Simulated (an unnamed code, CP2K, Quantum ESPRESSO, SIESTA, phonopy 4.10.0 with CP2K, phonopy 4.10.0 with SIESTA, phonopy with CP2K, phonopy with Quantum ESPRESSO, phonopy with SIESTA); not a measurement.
# ZrB2 (P6/mmm): phonons from several programs, part 2 of 2

How far do programs and bases agree on the phonons of ZrB2 (P6/mmm)?

Quantum ESPRESSO 7.5; DFT LDA, plane waves, GBRV ultrasoft pseudopotentials (first level; the others are named where they enter).

So far, highest frequency (cm⁻¹): step 5 (force constants by phonopy, Quantum ESPRESSO LDA (own cell)) 802.

## (8) From forces to phonons, SIESTA LDA SZP (own cell)

Level of this step: DFT LDA, numerical atomic orbitals (SZP), PseudoDojo norm-conserving pseudopotentials converted to PSML (phonopy 4.10.0 with SIESTA).

The input, phonons.py:

```python
import numpy as np
import phonopy

ph = phonopy.load('phonopy_disp.yaml', produce_fc=False, is_nac=False)
f = np.load('forces.npy')
ph.forces = f - f.mean(axis=1, keepdims=True)
ph.produce_force_constants()
ph.symmetrize_force_constants()
ph.run_mesh([2, 2, 2], is_gamma_center=True)
for q, w, x in zip(ph.mesh.qpoints, ph.mesh.weights, ph.mesh.frequencies):
    print('q', np.round(q, 4), 'weight', w, 'THz', np.round(x, 3))
ph.run_mesh([15, 15, 15], is_gamma_center=True)
ph.run_thermal_properties(temperatures=[100, 300], cutoff_frequency=0.05)
for t, F, S, C in zip(*ph.thermal_properties.thermal_properties):
    print(f'T {t:.0f} K  F {F:.3f} kJ/mol  S {S:.3f} J/K/mol  Cv {C:.3f} J/K/mol')
```

Launch:

```bash
$ python phonons.py
```

What it wrote:

```text
q [0. 0. 0.] weight 1 THz [-0.    -0.    -0.    14.142 14.142 15.367 16.435 24.697 24.697]
q [-0.5  0.   0. ] weight 3 THz [ 7.005  7.377  9.132 15.456 16.254 16.276 22.204 22.239 22.829]
q [ 0.   0.  -0.5] weight 1 THz [ 6.6    6.6    7.829 12.643 12.643 15.552 18.442 24.907 24.907]
q [-0.5  0.  -0.5] weight 3 THz [ 7.327  7.834  8.065 15.369 16.934 18.016 21.544 21.844 23.59 ]
T 100 K  F 27.056 kJ/mol  S 4.265 J/K/mol  Cv 11.075 J/K/mol
T 300 K  F 23.337 kJ/mol  S 34.197 J/K/mol  Cv 46.809 J/K/mol
```

Numbers from this step:

| Quantity | Value |
| --- | --- |
| highest optical zone-centre mode (no LO-TO term) | 823.8 cm⁻¹ |
| lowest optical zone-centre mode | 471.7 cm⁻¹ |
| lowest mode on the q mesh (acoustic ones at the zone centre apart) | 220.2 cm⁻¹ |

No LO-TO term; unit eigenvectors of the mass-weighted matrix. The modes at Γ (shares of kinetic energy by element, %):

| mode | frequency (cm⁻¹) | Zr % | B % |
| --- | --- | --- | --- |
| 1 | 0.0 | 81 | 19 |
| 2 | 0.0 | 81 | 19 |
| 3 | 0.0 | 81 | 19 |
| 4 | 471.7 | 19 | 81 |
| 5 | 471.7 | 19 | 81 |
| 6 | 512.6 | 19 | 81 |
| 7 | 548.2 | 0 | 100 |
| 8 | 823.8 | 0 | 100 |
| 9 | 823.8 | 0 | 100 |

Frequencies (cm⁻¹) at each irreducible wavevector; negative means imaginary. Frequencies by wavevector:

```
q (fractions)  star  mode 1  mode 2  mode 3  mode 4  mode 5  mode 6  mode 7  mode 8  mode 9
        0 0 0     1       0       0       0   471.7   471.7   512.6   548.2   823.8   823.8
     -0.5 0 0     3   233.7   246.1   304.6   515.6   542.2   542.9   740.6   741.8   761.5
     0 0 -0.5     1   220.2   220.2   261.1   421.7   421.7   518.7   615.1   830.8   830.8
  -0.5 0 -0.5     3   244.4   261.3     269   512.7   564.9     601   718.6   728.6   786.9
```

Phonopy, no LO-TO term. Phonon branches along the path, in cm⁻¹:

```
    point  branch 1  branch 2  branch 3  branch 4  branch 5  branch 6  branch 7  branch 8  branch 9
        Γ         0         0         0       472       472       513       548       824       824
        M       234       246       305       516       542       543       741       742       762
        K       260       278       278       544       544       612       704       704       781
        Γ         0         0         0       472       472       513       548       824       824
        A       220       220       261       422       422       519       615       831       831
        L       244       261       269       513       565       601       719       729       787
        H       245       271       271       584       584       601       697       697       786
        A       220       220       261       422       422       519       615       831       831
jump to L       244       261       269       513       565       601       719       729       787
        M       234       246       305       516       542       543       741       742       762
jump to H       245       271       271       584       584       601       697       697       786
        K       260       278       278       544       544       612       704       704       781
```

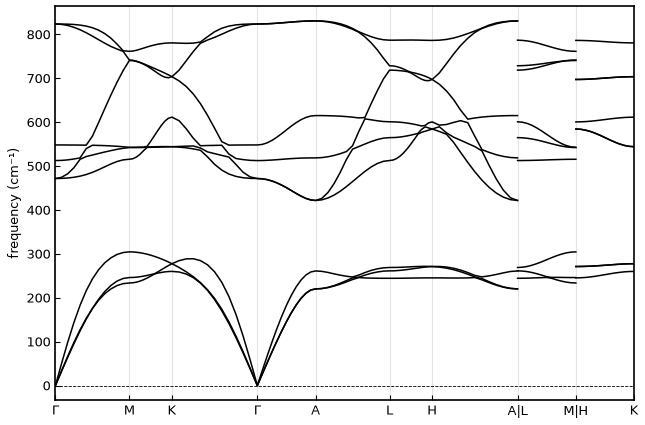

Phonon branches along the path.

The phonon density of states has structure finer than the step of the table below, so its rows give means over 50 cm⁻¹, whole bins alone (the curve runs from -10 to 866 cm⁻¹). Peaks (cm⁻¹: height): B 546.3: 0.0446, 788.6: 0.0347; Zr 243.3: 0.0511.

Phonopy on the run's constants, 21x21x17 mesh, Gaussian sigma 6.3 cm-1. Phonon density of states against wavenumber; means over each step; values in 1/cm⁻¹/cell:

| wavenumber (cm⁻¹) | B | Zr |
| --- | --- | --- |
| 50 | 4.5e-5 | 2.1e-4 |
| 100 | 1.7e-4 | 8.7e-4 |
| 150 | 3.7e-4 | 0.00266 |
| 200 | 6.5e-4 | 0.00971 |
| 250 | 6.5e-4 | 0.0365 |
| 300 | 1.0e-4 | 0.00807 |
| 350 | 0 | 2.0e-7 |
| 400 | 8.9e-5 | 5.4e-7 |
| 450 | 0.00423 | 3.0e-4 |
| 500 | 0.0140 | 6.8e-4 |
| 550 | 0.0334 | 7.4e-4 |
| 600 | 0.0154 | 9.3e-5 |
| 650 | 0.00482 | 3.2e-5 |
| 700 | 0.00730 | 3.4e-5 |
| 750 | 0.00982 | 3.9e-5 |
| 800 | 0.0265 | 7.3e-5 |

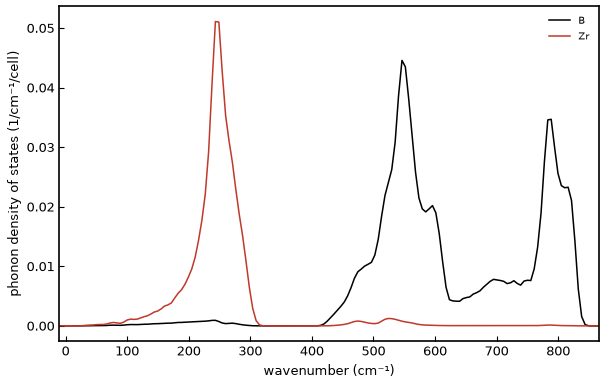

Phonon density of states, plotted against wavenumber.

The highest mode goes from 802 cm⁻¹ in the first level to 831 cm⁻¹, in a cell 1.9 % larger.

## (9) Side by side: Quantum ESPRESSO LDA GBRV ultrasoft 40 (own cell) and SIESTA LDA SZP (own cell)

Modes are matched by rank at each shared wavevector, so modes of unlike symmetry can be paired where their order differs.

Worked out from the results:

* root-mean-square difference: 17.07 cm⁻¹
* largest difference: 40.47 cm⁻¹
* root-mean-square difference on the path: 16 cm⁻¹
* largest difference on the path: 42.9 cm⁻¹

The 12 of 33 modes that differ most. Frequencies side by side:

| q (reciprocal lattice) | mode | Quantum ESPRESSO LDA GBRV ultrasoft 40 (own cell) (cm⁻¹) | SIESTA LDA SZP (own cell) (cm⁻¹) |
| --- | --- | --- | --- |
| 0 0 0 | 6 | 488.9 | 512.6 |
| 0 0 0 | 7 | 578.8 | 548.2 |
| 0 0 0 | 8 | 797.1 | 823.8 |
| 0 0 0 | 9 | 797.1 | 823.8 |
| -0.5 0 0 | 7 | 718.5 | 740.6 |
| -0.5 0 0 | 8 | 720.9 | 741.8 |
| -0.5 0 0 | 9 | 742.3 | 761.5 |
| 0 0 -0.5 | 7 | 635.9 | 615.1 |
| 0 0 -0.5 | 8 | 802.2 | 830.8 |
| 0 0 -0.5 | 9 | 802.2 | 830.8 |
| -0.5 0 -0.5 | 7 | 690.2 | 718.6 |
| -0.5 0 -0.5 | 9 | 746.4 | 786.9 |

Lines: Quantum ESPRESSO LDA GBRV ultrasoft 40 (own cell). The phonon branches at the labelled points (cm⁻¹):

| point | branch 1 | branch 2 | branch 3 | branch 4 | branch 5 | branch 6 | branch 7 | branch 8 | branch 9 |
| --- | --- | --- | --- | --- | --- | --- | --- | --- | --- |
| Γ | 0 | 0 | 0 | 468 | 468 | 489 | 579 | 797 | 797 |
| M | 234 | 242 | 301 | 526 | 544 | 552 | 718 | 721 | 742 |
| K | 253 | 276 | 276 | 550 | 550 | 628 | 689 | 689 | 741 |
| Γ | 0 | 0 | 0 | 468 | 468 | 489 | 579 | 797 | 797 |
| A | 219 | 219 | 248 | 419 | 419 | 512 | 636 | 802 | 802 |
| L | 234 | 259 | 271 | 522 | 557 | 612 | 690 | 734 | 746 |
| H | 235 | 271 | 271 | 585 | 585 | 620 | 683 | 683 | 744 |
| A | 219 | 219 | 248 | 419 | 419 | 512 | 636 | 802 | 802 |
| L | 234 | 259 | 271 | 522 | 557 | 612 | 690 | 734 | 746 |
| M | 234 | 242 | 301 | 526 | 544 | 552 | 718 | 721 | 742 |
| H | 235 | 271 | 271 | 585 | 585 | 620 | 683 | 683 | 744 |
| K | 253 | 276 | 276 | 550 | 550 | 628 | 689 | 689 | 741 |

The same for SIESTA LDA SZP (own cell):

(Unchanged from step 8.)

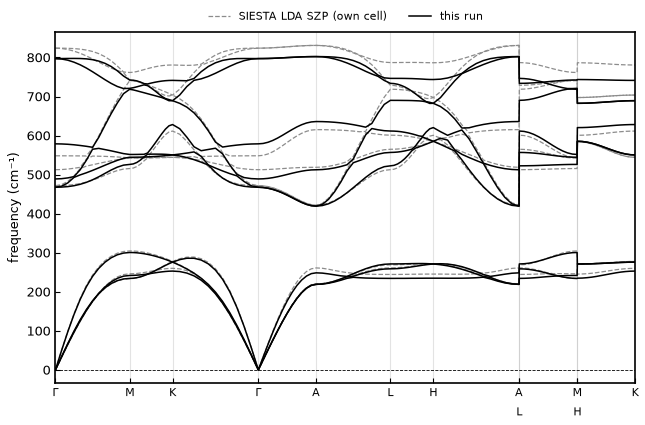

Phonon branches along the path; dashed: SIESTA LDA SZP (own cell).

Differences on the mesh leave out the acoustic modes at Γ and count each listed wavevector once.

The largest difference on the solved modes is 40.5 cm⁻¹, 5.0 % of the first level's highest frequency, between 746 and 787 cm⁻¹ as paired by rank.

## (10) Forces on displaced supercells, CP2K LDA SZV-MOLOPT-SR-GTH

Gaussian orbitals (SZV-MOLOPT-SR-GTH) carry the states and a plane-wave grid the density; both limit the forces.

This step: DFT LDA, Gaussian and plane waves, SZV-MOLOPT-SR-GTH basis, GTH pseudopotentials (CP2K 2026.2).

The input, forces.py:

```python
import os
import numpy as np
from ase.io import read, write
from ase.units import Rydberg
from ase.calculators.cp2k import CP2K
from glob import glob

INP = '''&FORCE_EVAL
 &DFT
  &XC
   &XC_FUNCTIONAL PADE
   &END
  &END
  &MGRID
   REL_CUTOFF 60
  &END
  &QS
   EPS_DEFAULT 1E-12
  &END
  &KPOINTS
   SCHEME MONKHORST-PACK 2 2 2
   GAMMA_CENTERED T
  &END
  &SCF
   EPS_SCF 2E-8
   SCF_GUESS ATOMIC
   ADDED_MOS 48
   &DIAGONALIZATION
   &END
   &MIXING
    METHOD BROYDEN_MIXING
    ALPHA 0.2
    NBUFFER 10
   &END
   &SMEAR
    METHOD FERMI_DIRAC
    ELECTRONIC_TEMPERATURE 1160
   &END
  &END
 &END
&END'''

def calculator(label):
    return CP2K(command='mpirun -n 4 cp2k.psmp -s', label=label, xc=None, basis_set='SZV-MOLOPT-SR-GTH', basis_set_file='BASIS_MOLOPT',
                potential_file='GTH_POTENTIALS', pseudo_potential='GTH-PADE', cutoff=800 * Rydberg, max_scf=200,
                stress_tensor=False, print_level='MEDIUM', inp=INP)

forces = []
for name in sorted(glob('POSCAR-*')):
    atoms = read(name, format='vasp')
    atoms.calc = calculator(name.replace('POSCAR', 'disp'))
    forces.append(atoms.get_forces())
    print(name, 'energy', round(atoms.get_potential_energy(), 6), 'eV  largest force', round(float(abs(forces[-1]).max()), 5), 'eV/A', flush=True)
    atoms.calc.close()
np.save('forces.npy', np.array(forces))
```

The input, POSCAR:

```
Zr B 
 1.0000000000000000
     3.1348364236089177    0.0000000000000000    0.0000000000000000
    -1.5674182118044588    2.7148479795540785    0.0000000000000000
     0.0000000000000000    0.0000000000000000    3.4885393999999996
 Zr  B  
   1   2
Direct
  0.0000000000000000  0.0000000000000000  0.0000000000000000
  0.3333333333333334  0.6666666666666667  0.5000000000000000
  0.6666666666666666  0.3333333333333334  0.5000000000000000
```

The input, displace.py:

```python
import phonopy
from phonopy.interface.calculator import read_crystal_structure, write_supercells_with_displacements

cell, info = read_crystal_structure('POSCAR', interface_mode='vasp')
ph = phonopy.Phonopy(cell, supercell_matrix=[2, 2, 2], primitive_matrix='P')
ph.generate_displacements(distance=0.02)
write_supercells_with_displacements('vasp', ph.supercell, ph.supercells_with_displacements)
ph.save('phonopy_disp.yaml')
print(len(ph.supercells_with_displacements), 'displaced supercells of', len(ph.supercell), 'atoms')
```

Launch:

```bash
$ python displace.py
$ python forces.py
```

What it wrote:

```text
POSCAR-001 energy -11518.048426 eV  largest force 0.30286 eV/A
POSCAR-002 energy -11518.049508 eV  largest force 0.26317 eV/A
```

Numbers from this step:

* net force left over, by displaced cell: 3.00e-5, 5.00e-5 eV/Å

The largest force components lie between 0.26 and 0.30 eV/Å.

## (11) Force constants by phonopy, CP2K LDA SZV-MOLOPT-SR-GTH

phonons.py is that of step 8.

Launch:

```bash
$ python phonons.py
```

What it wrote:

```text
q [0. 0. 0.] weight 1 THz [-0.     0.     0.    13.236 13.236 15.052 16.03  24.637 24.637]
q [-0.5  0.   0. ] weight 3 THz [ 6.654  6.753  9.454 16.032 16.177 17.254 22.821 23.086 23.314]
q [ 0.   0.  -0.5] weight 1 THz [ 5.858  5.858  7.851 12.357 12.357 15.834 18.763 26.136 26.136]
q [-0.5  0.  -0.5] weight 3 THz [ 7.286  7.744  8.568 15.658 17.565 18.408 21.694 23.456 24.125]
T 100 K  F 27.539 kJ/mol  S 4.463 J/K/mol  Cv 11.244 J/K/mol
T 300 K  F 23.803 kJ/mol  S 34.066 J/K/mol  Cv 46.149 J/K/mol
```

Numbers from this step:

```
highest optical zone-centre mode (no LO-TO term)                   : 821.8 cm⁻¹
lowest optical zone-centre mode                                    : 441.5 cm⁻¹
lowest mode on the q mesh (acoustic ones at the zone centre apart) : 195.4 cm⁻¹
```

No LO-TO term; unit eigenvectors of the mass-weighted matrix. Modes at Γ, with each element's share of the kinetic energy:

| mode | frequency (cm⁻¹) | Zr % | B % |
| --- | --- | --- | --- |
| 1 | 0.0 | 81 | 19 |
| 2 | 0.0 | 81 | 19 |
| 3 | 0.0 | 81 | 19 |
| 4 | 441.5 | 19 | 81 |
| 5 | 441.5 | 19 | 81 |
| 6 | 502.1 | 0 | 100 |
| 7 | 534.7 | 19 | 81 |
| 8 | 821.8 | 0 | 100 |
| 9 | 821.8 | 0 | 100 |

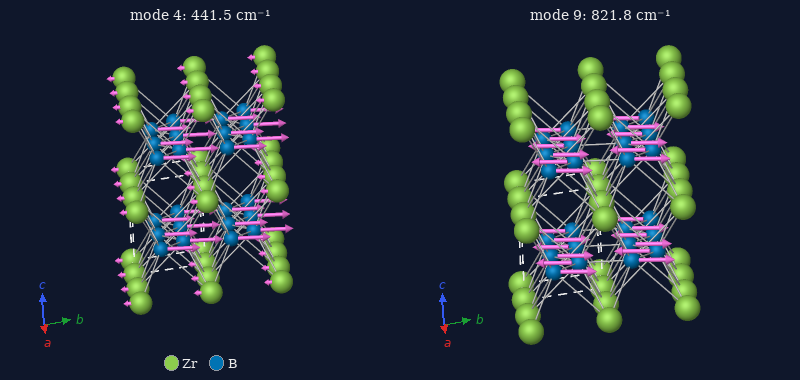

Displacement patterns of modes 4 and 9 at Γ; arrows are exaggerated. 3×2×2 cells are drawn. Some periodic images of atoms are drawn too.

Frequencies (cm⁻¹) at each irreducible wavevector; negative means imaginary. Frequencies by wavevector:

```csv
q (fractions),star,mode 1,mode 2,mode 3,mode 4,mode 5,mode 6,mode 7,mode 8,mode 9
0 0 0,1,0,0,0,441.5,441.5,502.1,534.7,821.8,821.8
-0.5 0 0,3,221.9,225.3,315.4,534.8,539.6,575.5,761.2,770.1,777.7
0 0 -0.5,1,195.4,195.4,261.9,412.2,412.2,528.1,625.9,871.8,871.8
-0.5 0 -0.5,3,243,258.3,285.8,522.3,585.9,614,723.6,782.4,804.7
```

The highest mode goes from 802 cm⁻¹ in the first level to 872 cm⁻¹ in the same cell.

## (12) Side by side: Quantum ESPRESSO LDA GBRV ultrasoft 40 (own cell) and CP2K LDA SZV-MOLOPT-SR-GTH 800

Modes are paired by rank here, not by symmetry.

Numbers from this step:

```yaml
root_mean_square_difference: 30.63 cm⁻¹
largest_difference: 69.57 cm⁻¹
root_mean_square_difference_on_the_path: 28.5 cm⁻¹
largest_difference_on_the_path: 69.6 cm⁻¹
```

The 12 of 33 modes that differ most. Frequencies side by side:

| q (reciprocal lattice) | mode | Quantum ESPRESSO LDA GBRV ultrasoft 40 (own cell) (cm⁻¹) | CP2K LDA SZV-MOLOPT-SR-GTH 800 (cm⁻¹) |
| --- | --- | --- | --- |
| 0 0 0 | 4 | 467.6 | 441.5 |
| 0 0 0 | 5 | 467.6 | 441.5 |
| 0 0 0 | 7 | 578.8 | 534.7 |
| -0.5 0 0 | 7 | 718.5 | 761.2 |
| -0.5 0 0 | 8 | 720.9 | 770.1 |
| -0.5 0 0 | 9 | 742.3 | 777.7 |
| 0 0 -0.5 | 8 | 802.2 | 871.8 |
| 0 0 -0.5 | 9 | 802.2 | 871.8 |
| -0.5 0 -0.5 | 5 | 556.8 | 585.9 |
| -0.5 0 -0.5 | 7 | 690.2 | 723.6 |
| -0.5 0 -0.5 | 8 | 733.7 | 782.4 |
| -0.5 0 -0.5 | 9 | 746.4 | 804.7 |

Lines: Quantum ESPRESSO LDA GBRV ultrasoft 40 (own cell). The phonon branches at the labelled points (cm⁻¹):

```csv
point,branch 1,branch 2,branch 3,branch 4,branch 5,branch 6,branch 7,branch 8,branch 9
Γ,0,0,0,468,468,489,579,797,797
M,234,242,301,526,544,552,718,721,742
K,253,276,276,550,550,628,689,689,741
Γ,0,0,0,468,468,489,579,797,797
A,219,219,248,419,419,512,636,802,802
L,234,259,271,522,557,612,690,734,746
H,235,271,271,585,585,620,683,683,744
A,219,219,248,419,419,512,636,802,802
L,234,259,271,522,557,612,690,734,746
M,234,242,301,526,544,552,718,721,742
H,235,271,271,585,585,620,683,683,744
K,253,276,276,550,550,628,689,689,741
```

The same for CP2K LDA SZV-MOLOPT-SR-GTH 800:

| point | branch 1 | branch 2 | branch 3 | branch 4 | branch 5 | branch 6 | branch 7 | branch 8 | branch 9 |
| --- | --- | --- | --- | --- | --- | --- | --- | --- | --- |
| Γ | 0 | 0 | 0 | 442 | 442 | 502 | 535 | 822 | 822 |
| M | 222 | 225 | 315 | 535 | 540 | 576 | 761 | 770 | 778 |
| K | 232 | 282 | 282 | 563 | 563 | 642 | 728 | 728 | 800 |
| Γ | 0 | 0 | 0 | 442 | 442 | 502 | 535 | 822 | 822 |
| A | 195 | 195 | 262 | 412 | 412 | 528 | 626 | 872 | 872 |
| L | 243 | 258 | 286 | 522 | 586 | 614 | 724 | 782 | 805 |
| H | 243 | 281 | 281 | 602 | 602 | 643 | 720 | 720 | 793 |
| A | 195 | 195 | 262 | 412 | 412 | 528 | 626 | 872 | 872 |
| L | 243 | 258 | 286 | 522 | 586 | 614 | 724 | 782 | 805 |
| M | 222 | 225 | 315 | 535 | 540 | 576 | 761 | 770 | 778 |
| H | 243 | 281 | 281 | 602 | 602 | 643 | 720 | 720 | 793 |
| K | 232 | 282 | 282 | 563 | 563 | 642 | 728 | 728 | 800 |

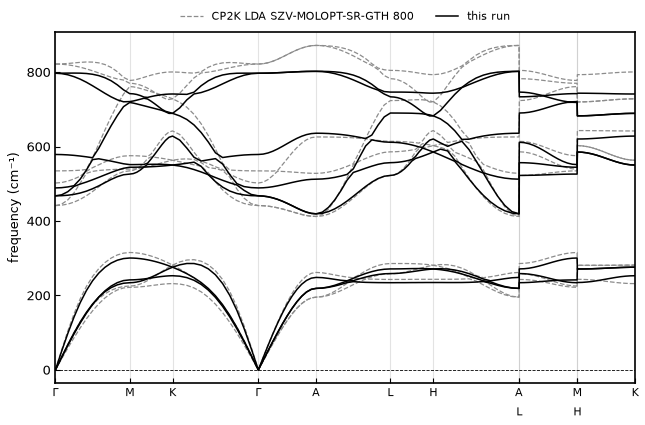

Phonon branches along the path; dashed: CP2K LDA SZV-MOLOPT-SR-GTH 800.

Differences on the mesh leave out the acoustic modes at Γ and count each listed wavevector once.

The largest difference on the solved modes is 69.6 cm⁻¹, 8.7 % of the first level's highest frequency, between 802 and 872 cm⁻¹ as paired by rank.

## (13) All levels side by side

Results are set side by side.

No LO-TO term in any row. Ladder, by row:

| level | volume (Å³/atom) | highest (cm⁻¹) | mean of the real modes (cm⁻¹) | deepest imaginary point, path included (cm⁻¹; 0: none) | zero-point energy (eV/cell) | supercell |
| --- | --- | --- | --- | --- | --- | --- |
| Quantum ESPRESSO LDA GBRV ultrasoft 40 (own cell) | 9.897 | 802.2 | 498.4 | 0 | 0.278 | 2x2x2 |
| SIESTA LDA SZP (own cell) | 10.09 | 830.8 | 504.6 | 0 | 0.2815 | 2x2x2 |
| CP2K LDA SZV-MOLOPT-SR-GTH 800 | 9.897 | 871.8 | 513.7 | 0 | 0.2866 | 2x2x2 |

The highest mode spans 802.2 to 871.8 cm⁻¹ over the rows.

## (14) What came out

| Item | Value |
| --- | --- |
| space group after relaxation | P6/mmm |
| highest optical zone-centre mode (no LO-TO term) (first level) | 797.1 cm⁻¹ |
| lowest mode on the q mesh (acoustic ones at the zone centre apart) (first level) | 219.0 cm⁻¹ |
| highest frequency, Quantum ESPRESSO LDA GBRV ultrasoft 40 (own cell) | 802.2 cm⁻¹ |
| highest frequency, SIESTA LDA SZP (own cell) | 830.8 cm⁻¹ |
| highest frequency, CP2K LDA SZV-MOLOPT-SR-GTH 800 | 871.8 cm⁻¹ |

What this shows: In the first level's cell, CP2K LDA SZV-MOLOPT-SR-GTH 800 misses Quantum ESPRESSO LDA GBRV ultrasoft 40 by 3.8 % of its highest frequency (root mean square). Each in its own relaxed cell, SIESTA LDA SZP misses Quantum ESPRESSO LDA GBRV ultrasoft 40 by 2.1 % of its highest frequency (root mean square). With Quantum ESPRESSO LDA, ZrB2 is stable on the wavevectors solved, and its spectrum reaches 802 cm⁻¹. SIESTA LDA SZP (own cell) and CP2K LDA SZV-MOLOPT-SR-GTH 800 stand 2.7 % apart by the same measure. The levels ran on unlike k meshes (2×2×2 and 7×7×5), which enters the differences in a metal. Where modes are paired by rank, a crossing of modes can hide larger changes than these shares show. These are harmonic frequencies at zero temperature: anharmonic shifts and linewidths and thermal expansion are left out. In a metal the frequencies hang on the k mesh and the smearing, most of all near Kohn anomalies. The unnamed code's run uses PAW files made for PBE under another functional. The q mesh stands for a supercell only 6.3 Å across, so branches between the solved wavevectors are rough. The electrons are smeared by 0.0999611 and 0.1 eV in the forces, which acts like an electron temperature; in a metal or semimetal, modes can move by several per cent with it and with the k mesh.

[Host names and launcher messages were left out of these logs when they were recorded.]

[Logs are printed without paths, hosts, clocks, repeated set-up lines and the standing remarks that a program may print on its own settings, such as how far it seeks lower states.]

[Hosts, paths, dates, database ids (printed as entryN), source tags and the programs' standing remarks are cut or masked in the printed files.]
